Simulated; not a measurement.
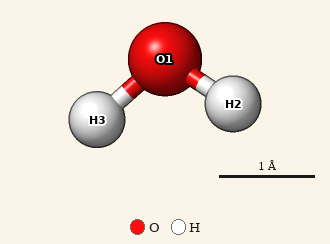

**Figure 1.** The structure as given in the input (ball-and-stick view, seen at an oblique angle; atoms are numbered from 1 in the order of the input).

Single-point calculation, with input and output: H2O

The run: single-point calculation of H2O. Method and program: RHF-CCSD(T), frozen core/def2-TZVPP.

The geometry comes from this level: PBE0-D4/def2-TZVP.

The input:
```yaml
crystal:
  periodic: [false, false, false]
  atoms:
    - {symbol: O, position_ang: [0.063798, 1.554506, -0.454346]}
    - {symbol: H, position_ang: [-0.854303, 1.705291, -0.689179]}
    - {symbol: H, position_ang: [0.542881, 1.592256, -1.284914]}
basis:
  gaussian: {orbitals: def2-TZVPP}
correlation: {method: ccsd_t}
```

Run as:
```bash
dft run in.yaml --threads 8 --pin off --events-out ev --progress --plain --max-ram 19148MiB
```

What the program printed:
```
Functional definition: HF
  name "HF"
  cite "Fock, Z. Phys. 61, 126 (1930) doi:10.1007/BF01340294"
  parent pbe
  exchange = exact_x
  correlation = 0
361 factors; integrals over basis functions are off by at most 7.6e-4 eV
mean field evaluation 1: about -2067.9907 eV, gradient 3.3e1 eV
mean field evaluation 2: about -2067.9903 eV, gradient 3.3e1 eV
mean field evaluation 4: about -2069.7552 eV, gradient 1.4e0 eV
mean field evaluation 8: about -2069.7624 eV, gradient 2.7e-5 eV
mean field evaluation 16: about -2069.7619 eV, gradient 3.3e-1 eV
mean field -2069.76241196 eV, -76.0623657044 hartree, gradient 3.6e-6 eV, S^2 0.000000; 0 other end points of the search recorded, 0 dependent functions left out
1 core orbitals not correlated: weight in the atoms' cores, before any rotation towards them, 1.000 or more for the frozen orbitals, at most 0.000 for the correlated occupied ones
reference -2069.76241196 eV, -76.0623657044 hartree; 4, 4 occupied and 54, 54 virtual orbitals, 361 factors
second order -7.10556991 eV of doubles, -0.00000000 eV of singles
cycle   1  -7.11163089 eV  change   -6.1e-3 eV  update   4.1e-2
cycle   2  -7.24304047 eV  change   -1.3e-1 eV  update   1.1e-2
cycle   3  -7.26701036 eV  change   -2.4e-2 eV  update   4.3e-3
cycle   4  -7.26563509 eV  change    1.4e-3 eV  update   8.0e-4
cycle   5  -7.26602282 eV  change   -3.9e-4 eV  update   2.9e-4
cycle   6  -7.26609306 eV  change   -7.0e-5 eV  update   7.7e-5
cycle   7  -7.26609023 eV  change    2.8e-6 eV  update   2.6e-5
cycle   8  -7.26608674 eV  change    3.5e-6 eV  update   7.2e-6
```

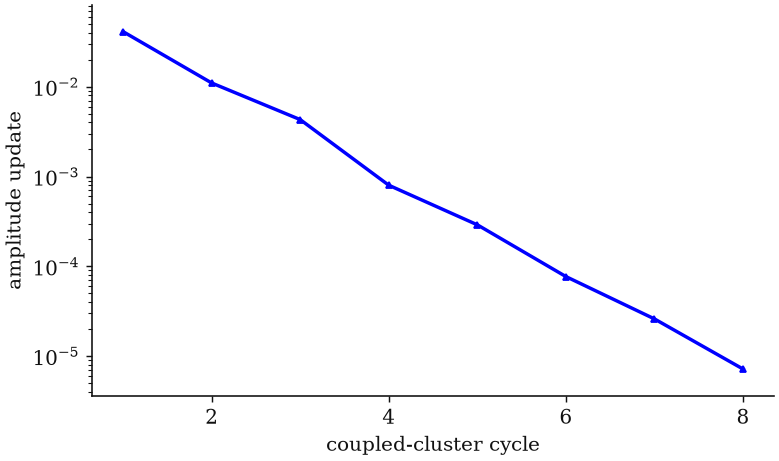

**Figure 2.** Convergence of the coupled-cluster equations: amplitude update against the coupled-cluster cycle. The residual falls at every step.

```
perturbative correction -0.20740369 eV, -0.0076219449 hartree
Total energy: -2077.23590239 eV, -76.3370114117 hartree
```

Key numbers:

| quantity | value |
| --- | --- |
| outcome | converged |
| total energy | −2077.2359 eV |
| mean-field energy | −2069.7624 eV |
| CCSD correlation | −7.2661 eV |
| (T) correction | −0.2074 eV |
| T1 diagnostic | 0.008 |
| SCF solution under orbital rotations | stable |
| hardware | 8 threads of Arm Neoverse V2, 23 GiB of memory available, shared host |
| peak memory | 0.51 GiB |

Timing: the CCSD(T)/def2-TZVPP run behind this (3 atoms in its input) needed 0.2 s on 8 threads of Arm Neoverse V2. The machine was shared with other jobs. The program was a development build.
